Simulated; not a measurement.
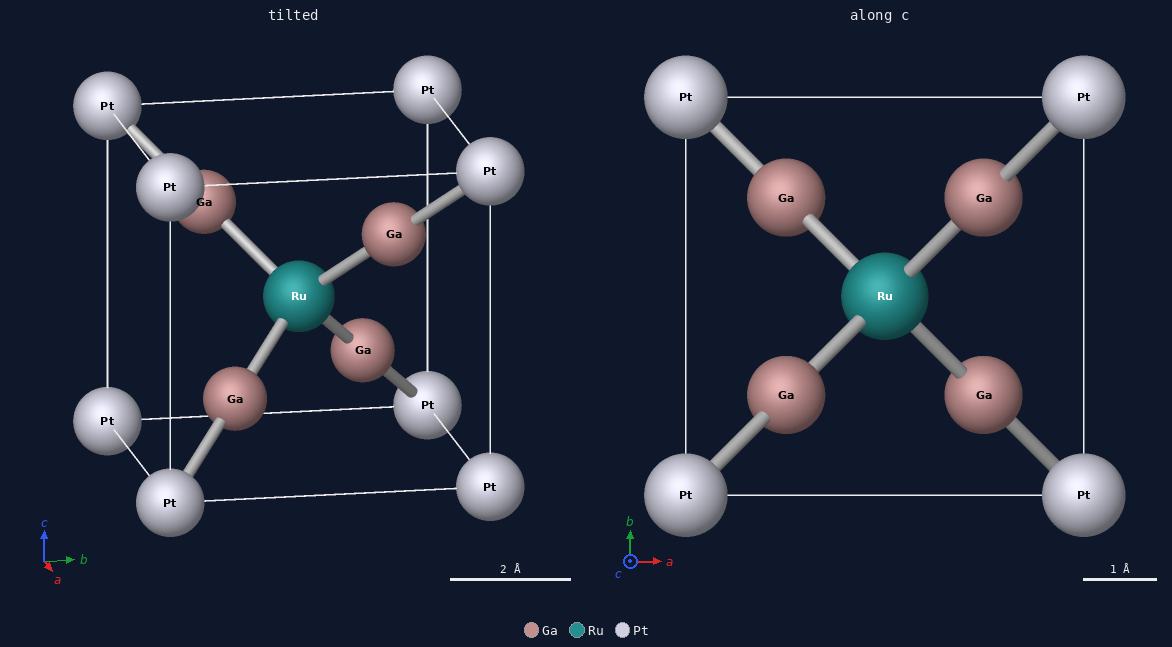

We look at a ball-and-stick model of the crystal slightly off an axis and along the c axis. Atoms at the boundary of the conventional unit cell (the box) are drawn once for each face, edge or corner they touch. Cell: a = 5.46 Å, b = 5.46 Å, c = 5.46 Å, α = 90.00°, β = 90.00°, γ = 90.00°.

It goes back to a structure type filled with these elements by a generator (whether the compound takes this form wasn't checked). Earlier steps of the study may have refined or changed the cell and positions. It went into a calculation with the program.

### State composition, symmetry and coordination.

It has the composition Ga₄RuPt. The atoms follow space group P-43m (No. 215); the Bravais lattice is primitive cubic. Cell content 4 Ga, 1 Ru, 1 Pt; Z = 1. Ga is linked to one Ru and one Pt in a linear arrangement (about 2.3 Å to Ru, 2.4 Å to Pt). Each Ru atom is coordinated by four Ga in a tetrahedral arrangement at about 2.3 Å. The Pt atoms are each bonded to four Ga in a tetrahedral arrangement at about 2.4 Å. The bonds build a three-dimensional framework.

Theory: DFT PBE, scalar-relativistic, plane waves, PAW. Numerical settings: a basis cut at 420 eV, 8×8×8 k-points, Gaussian smearing of 0.1 eV, no spin polarisation.

### Classify it as metallic or gapped, with the value.

A metal: bands cross the Fermi level.

### What charge does Bader's analysis assign to each element?

Ga +0.43 e; Ru -0.64 e; Pt -1.06 e.

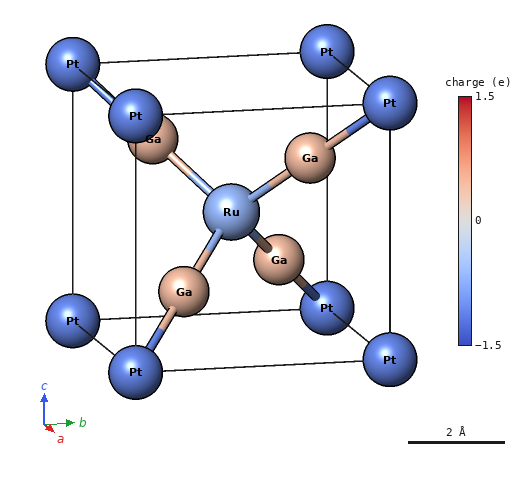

The atoms coloured by those charges. The run's cell of 6 atoms is drawn.

### Does the calculation find this structure at rest?

Yes. The largest force is 0.01 eV/Å. The pressure is 0.0 GPa, close to zero.

The PBE single point behind this (6 atoms in its input) took 3.1 min on one thread of Arm Neoverse V2, with a peak memory of 0.74 GiB. Launch command: `dft run input.yaml --threads 1 --pin off --max-ram 2560MiB --backend cpu --events-out ev --progress --plain --runs-dir out`. The host was shared with other jobs. The program was a development build.
